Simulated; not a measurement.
## GaN: field-gradient calculation

The run: field-gradient calculation of GaN (R-3m, 2 atoms in the cell). Method and program: DFT, PBEsol, PAW with the program's default frozen-core files, scalar-relativistic, no spin polarisation.

The structure derives from an entry of the Crystallography Open Database. It belongs to a series of runs on one base structure; here: equal xy, yz and zx shear strains of +3 %, PAW files.

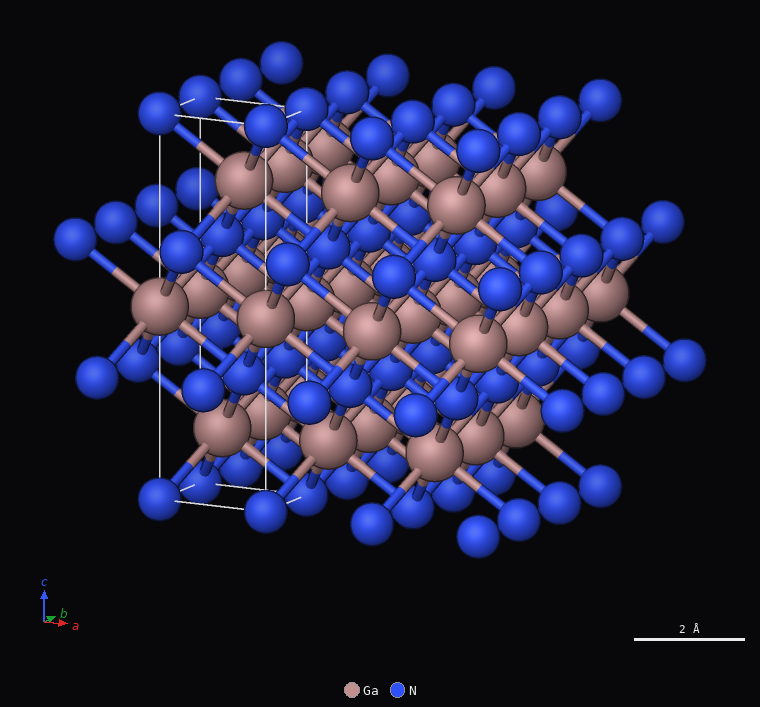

**Figure 1.** The structure (ball-and-stick view of the cell 3 times as large as that of the calculation, set on its symmetry axes, repeated 3 × 3 × 1, seen slightly off an axis; bonded neighbours outside the cell are drawn too).

### Input file
```yaml
crystal:
  lattice:
    - [0.059775, 2.0223875, 2.0223875]
    - [2.0223875, 0.059775, 2.0223875]
    - [2.0223875, 2.0223875, 0.059775]
  atoms:
    - { symbol: Ga, position: [0.5, 0.5, 0.5] }
    - { symbol: "N", position: [0.0, 0.0, 0.0] }
kpoints:
  mp_grid: { grid: [13, 13, 13] }
scf:
  occupations: { method: fermi_dirac, width: 0.02 }
hamiltonian:
  xc: pbesol
  pseudopotentials: { kind: paw }
output:
  forces: true
  stress: true
  eigenvalues: true
  efg: { contact_densities: true }
  write_density: true
  write_potential: true
  elf: true
  volumetric_format: npy
```

Machine: 1 thread of Arm Neoverse V2, 112 GiB of memory available, shared host.

Run as:
```bash
dft run input.yaml --threads 1 --pin off --max-ram 3072MiB --backend cpu --events-out ev --progress --plain --runs-dir out
```

### The program's output
```
Engine: dft, aarch64-unknown-linux-gnu
Pseudopotentials: kind: paw
Pseudopotential: Ga, paw, valence charge 13, recommended cutoff 420 eV (normal), Ga.paw
Pseudopotential: N, paw, valence charge 5, recommended cutoff 420 eV (normal), N.paw
Functional definition: PBEsol
  exchange = pbesol_x
  correlation = pbesol_c
Crystal: 2 atoms, lattice volume = 15.810 Å³
Basis set: ecut = 420 eV, 325 PW (Γ), exchange–correlation on 40×40×40 points (8 copies of the dense FFT grid, shifted against one another)
Bands: 13, of which v1, the nominal top of the filled ones, is band 9 counted from 1 (8 counted from 0)
Symmetry: 12 space group operations
Space group: R-3m (ITA 166), of the structure as read, at distance tolerance 2.5e-5 Å
k-points: 231 of 2197
Non-local potential: Ga, projectors of the file, l = 0: 2, l = 1: 2, l = 2: 3, l = 3: 1
Non-local potential: N, projectors of the file, l = 0: 2, l = 1: 2, l = 2: 1
PAW form: soft (Blöchl's): semilocal exchange-correlation on the pseudo side does not see the compensation charge
PAW frozen core: Ga, regenerated for the run's functional, and the local potential with it (the file was generated under x = pbe(κ = 0.804, μ = 0.2195149727645171), c = pbe(β = 0.06672455060314922))
PAW frozen core: N, regenerated for the run's functional, and the local potential with it (the file was generated under x = pbe(κ = 0.804, μ = 0.2195149727645171), c = pbe(β = 0.06672455060314922))
PAW one-centre angular grid: Ga, 590 points (default); XC on 64 Gauss nodes
PAW one-centre angular grid: N, 110 points (default); XC on 64 Gauss nodes
Initial density: superposition of atomic densities (neutral atoms: chi_scale 0, normalization atom), corrected by the library's trained network
Initial wavefunctions: pseudopotential atomic-orbital guess
Functional: x = pbesol(κ = 0.804, μ = 0.12345679012345678), c = pbesol(β = 0.046)
SCF iter   1: F=—  HF=-4121.498998 eV  |F-HF|=—  |Δ(HF+E_count)|=         —  Δρ=1.63e-2  dr2=3.41e-2  ethr=1.77e-3  ⟨swp⟩=4.6  Hψ=15521  notcnv=0
preconditioner: auto → none  [insulator: Δε(μ)=1.460 eV  Ē_g=20.942 eV  σ=0.020 eV  W_gap=1.00  n_scr=8 (ndim 8)  ℏωp=39.6 eV  f_vac=0.000  D(μ)=0.00/eV (n_scr^D=0)  ε∞_Penn≈4.6]
SCF iter   2: F=—  HF=-4121.487898 eV  |F-HF|=—  |Δ(HF+E_count)|=   1.11e-2  Δρ=3.99e-3  dr2=1.83e-3  ethr=1.89e-4  ⟨swp⟩=2.3  Hψ=6703  notcnv=0
SCF iter   3: F=—  HF=-4121.487316 eV  |F-HF|=—  |Δ(HF+E_count)|=   5.82e-4  Δρ=9.32e-4  dr2=6.54e-5  ethr=1.01e-5  ⟨swp⟩=2.1  Hψ=4808  notcnv=0
SCF iter   4: F=—  HF=-4121.487309 eV  |F-HF|=—  |Δ(HF+E_count)|=   6.86e-6  Δρ=4.35e-4  dr2=1.33e-5  ethr=3.63e-7  ⟨swp⟩=2.5  Hψ=5110  notcnv=0
iter 5 did not close the SCF: its close was put off for the readings that it lacked (scf_convergence_deferred on its scf_iter line)
SCF iter   5: F=-4121.487309 eV  HF=-4121.487309 eV  |F-HF|=4.62e-8  |Δ(HF+E_count)|=   5.23e-7  Δρ=4.32e-5  dr2=6.78e-8  ethr=7.37e-8  ⟨swp⟩=2.1  Hψ=4908  notcnv=0
SCF iter   6: F=-4121.487309 eV  HF=-4121.487309 eV  |F-HF|=2.52e-10  |Δ(HF+E_count)|=   5.36e-8  Δρ=2.45e-6  dr2=5.22e-10  ethr=3.77e-10  ⟨swp⟩=5.0  Hψ=15766  notcnv=0
the search or the solves at the SCF's close seem to have found levels that the self-consistency loop had missed (the run counts 1). By its estimate they hold under 1e-12 electrons; where the run keeps them, the occupations were computed again with them
SCF 1 converged in 6 iterations: F = -4121.487309 eV  dr2 = 5.22e-10
  greatest PAW one-centre occupation: 0.998 electrons in one spin orbital (limit 2), on the Ga atom at site 0 (counted from 0), in its partial waves of l = 2
```

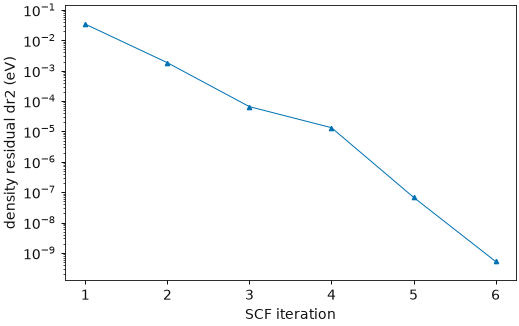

**Figure 2.** Convergence of the self-consistent field: density residual dr2 against the SCF iteration. The residual falls at every step.

```
SCF converged after 6 iterations
Free energy (F): -4121.487309 eV
Harris-Foulkes:  -4121.487309 eV  (|F-HF|=2.52e-10)
Internal energy: -4121.487309 eV  (E = F + TS)
E sigma→0 (E₀):  -4121.487309 eV
Fermi energy:    17.468439 eV
--- Per-component energies (eV) ---
  E_band       = 100.890020
  E_kinetic    = 256.983721
  E_local      = -1515.552588  (includes V_loc(G=0)·N_el)
  E_nonlocal   = 479.816504
  E_hartree    = 730.585551
  E_xc         = -130.835715
  E_vxc        = -138.153726  (∫ρ·V_xc dr)
  E_paw        = -2079.937654  (= ΣΔE_a)
  E_vpaw       = -443.374573  (= ΣTr[D̂ρ^β])
  E_aug_tail   = 0.000025  (compensation charges beyond the density's cutoff)
  E_ewald      = -1863.438229
  E_core_change = 0.891077  (= ΣΔE_core)
  E_smearing   = -0.000000  (= −TS)
  E_closure    = 0.000000  (closes the sum)
  Σ components = -4121.487309   (vs F -4121.487309, Δ=0.00e0)
--- Forces (eV/Å), atoms counted from 1 ---
  atom   1  Ga    -0.00000000    -0.00000000    -0.00000000
  atom   2  N     -0.00000000     0.00000000    -0.00000000
  max |Σ_I F_I| component: 9.47e-30 eV/Å
--- Stress (GPa, compression-positive) ---
       59.034519      -8.324138      -8.324138
       -8.324138      59.034519      -8.324138
       -8.324138      -8.324138      59.034519
  P = ⅓ Tr σ = 59.0345 GPa (590.345 kbar)
--- PAW observables at the nuclei: V_zz in 10²¹ V/m², potentials from the cell's mean, atoms counted from 1 ---
  atom   1  Ga V_zz =    -0.959492   η = 0.0000   by run symmetry: allowed
            electrostatic potential = -4141.676118 V   contact ρ = 187020.175835 e/Å³
  atom   2  N  V_zz =    +1.455649   η = 0.0000   by run symmetry: allowed
            electrostatic potential = -525.632378 V   contact ρ = 1403.744440 e/Å³
--- Band table (eV; the first three rows and the last of 231) ---
  k-point 0: bands = ["-2.7768", "2.3424", "2.3711", "2.3711", "2.5364", "2.5364", "15.2543", "15.9677", "15.9677", "20.8406", "31.1397", "32.5201", "32.5201"]
  k-point 1: bands = ["-2.6359", "2.3527", "2.3581", "2.3902", "2.5146", "2.5191", "15.0780", "15.5131", "15.9844", "21.3301", "30.2016", "31.3277", "32.2517"]
  k-point 2: bands = ["-2.2200", "2.3175", "2.3543", "2.4205", "2.4775", "2.5025", "13.7043", "15.4894", "16.0339", "22.2162", "28.4332", "30.5308", "31.0473"]
  k-point 230: bands = ["0.8227", "1.8829", "2.1222", "2.2285", "2.7181", "2.8294", "6.9451", "15.8652", "16.4165", "23.0455", "26.2208", "27.5521", "28.6105"]
```

### File rho_z.tsv
```
# z_ang	rho[e/angstrom^3]
# format = dft-planar-average/11
# lattice	0.059775000	2.022387500	2.022387500
# lattice	2.022387500	0.059775000	2.022387500
# lattice	2.022387500	2.022387500	0.059775000
# sites	2
# site	31	2.052275000	2.052275000	2.052275000
# site	7	0.000000000	0.000000000	0.000000000
0.000000	8.703489e-1
0.143036	8.565171e-1
0.286071	8.136204e-1
0.429107	7.474340e-1
0.572142	6.832110e-1
0.715178	6.688603e-1
0.858214	7.795193e-1
1.001249	1.109513e0
1.144285	1.685990e0
1.287321	2.310238e0
1.430356	2.590095e0
1.573392	2.310238e0
1.716427	1.685990e0
1.859463	1.109513e0
2.002499	7.795193e-1
2.145534	6.688603e-1
2.288570	6.832110e-1
2.431606	7.474340e-1
2.574641	8.136204e-1
2.717677	8.565171e-1
```

### File v_z.tsv
```
# z_ang	v_es[eV]	v_tot[eV]
# format = dft-planar-average/11
# xc	pbesol
# density_cutoff_ev	1680
# datasets	Ga=:simpson_from_first_knot:soft:shift=-1252651	N=:simpson_from_first_knot:soft:shift=-194789
# lattice	0.059775000	2.022387500	2.022387500
# lattice	2.022387500	0.059775000	2.022387500
# lattice	2.022387500	2.022387500	0.059775000
# sites	2
# site	31	2.052275000	2.052275000	2.052275000
# site	7	0.000000000	0.000000000	0.000000000
0.000000	6.258724e0	-7.311399e0
0.143036	6.471974e0	-7.075551e0
0.286071	6.950386e0	-6.528287e0
0.429107	7.475282e0	-5.893725e0
0.572142	7.967947e0	-5.280616e0
0.715178	8.340425e0	-4.817132e0
0.858214	8.416102e0	-4.691331e0
1.001249	8.093265e0	-4.993904e0
1.144285	7.642997e0	-5.443766e0
1.287321	7.360797e0	-5.732849e0
1.430356	7.264431e0	-5.832390e0
1.573392	7.360797e0	-5.732849e0
1.716427	7.642997e0	-5.443766e0
1.859463	8.093265e0	-4.993904e0
2.002499	8.416102e0	-4.691331e0
2.145534	8.340425e0	-4.817132e0
2.288570	7.967947e0	-5.280616e0
2.431606	7.475282e0	-5.893725e0
2.574641	6.950386e0	-6.528287e0
2.717677	6.471974e0	-7.075551e0
```

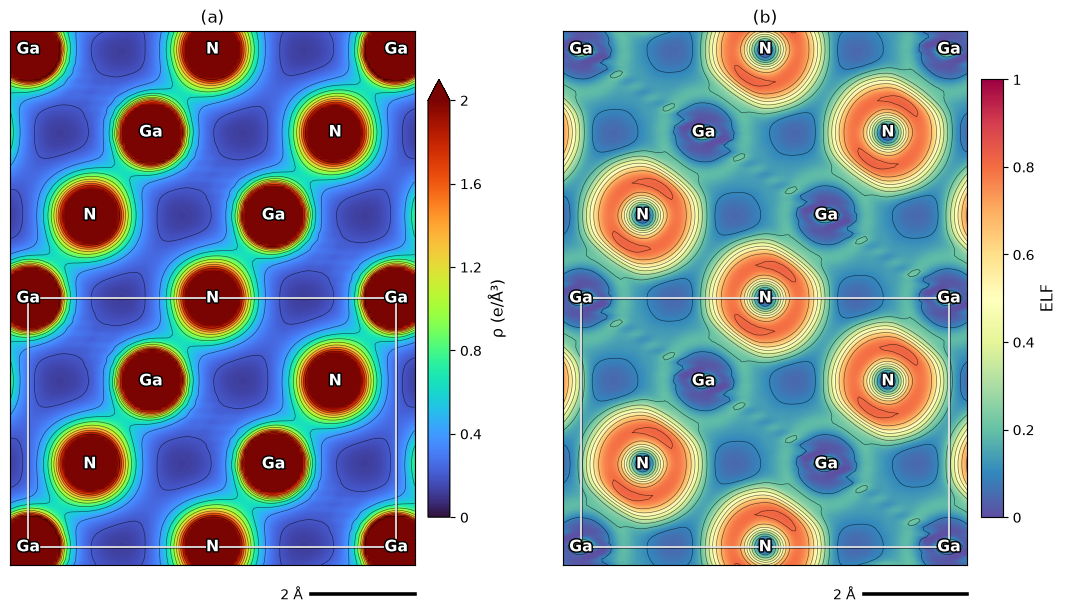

**Figure 3.** (a) valence charge density (pseudo); (b) electron localisation function on the (110) plane of the conventional cell. Atoms in the plane: Ga and N. Ga–N (1.99 Å): ρ is about 0.66 e/Å³ halfway; the ELF is about 0.40 at the midpoint. Away from the nuclei the density in this plane falls to 0.12 e/Å³ at its lowest. The fields are those of the smooth PAW valence density.

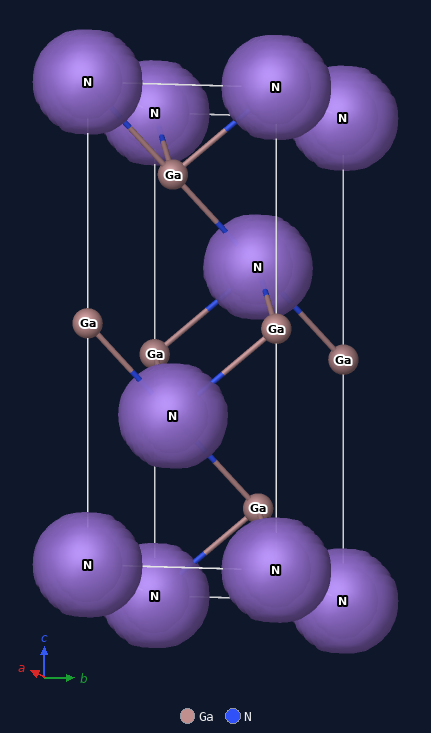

**Figure 4.** Isosurface of the ELF at 0.75 (purple), seen at an oblique angle. Core shells and regions of very low density are left out. Sticks mark near contacts. The outline is the cell set on symmetry axes. Profiles from the grid: Ga–N (1.99 Å): the ELF is about 0.40 at the midpoint.

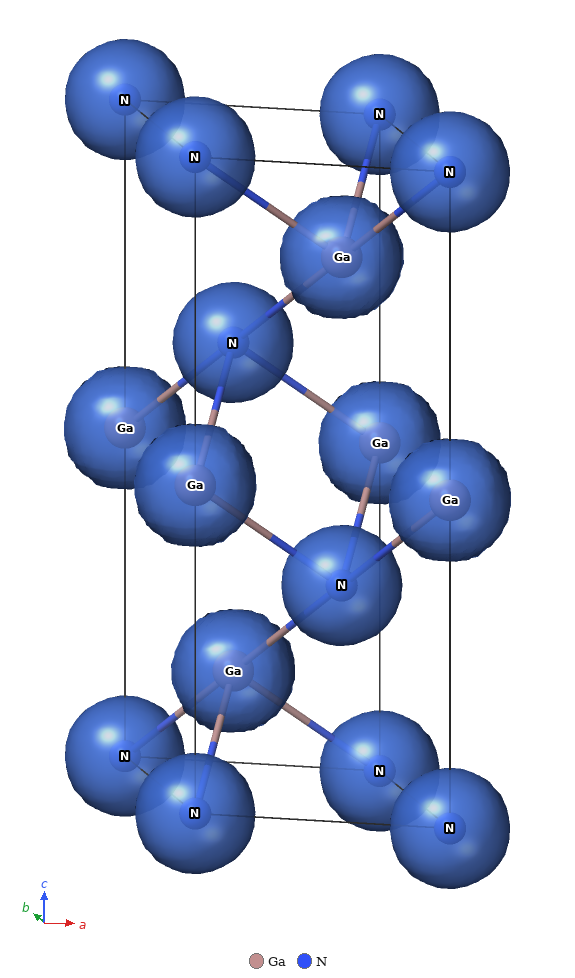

**Figure 5.** Isosurface of the valence pseudo-density at 1.5 e/Å³ (blue), seen slightly off an axis. Sticks mark near contacts. The outline is the cell set on symmetry axes. At this value the density breaks into separate islands; it holds about 60 % of the electrons treated as valence (semicore included). It is pinched off along the Ga–N (1.99 Å) contacts. On the grid the lowest density along these lines, outside the cores, is 0.65 e/Å³ (Ga–N, 1.99 Å).

### Summary

- outcome: converged
- space group (tolerance 0.01 Å): R-3m (166)
- electrons treated: 18
- free energy: −4121.4873 eV
- Fermi energy: 17.468 eV
- gap on the k-point mesh: 1.62 eV
- pressure: 59.03 GPa
- field gradient V_zz (10²¹ V/m²): Ga −0.96, N 1.46
- largest force (length of the vector): under 0.001 eV/Å
- wall time: 4.7 s
- peak memory: 0.38 GiB

### Notes

The cell is under a pressure of 59 GPa at this level, so it is not at its equilibrium volume.
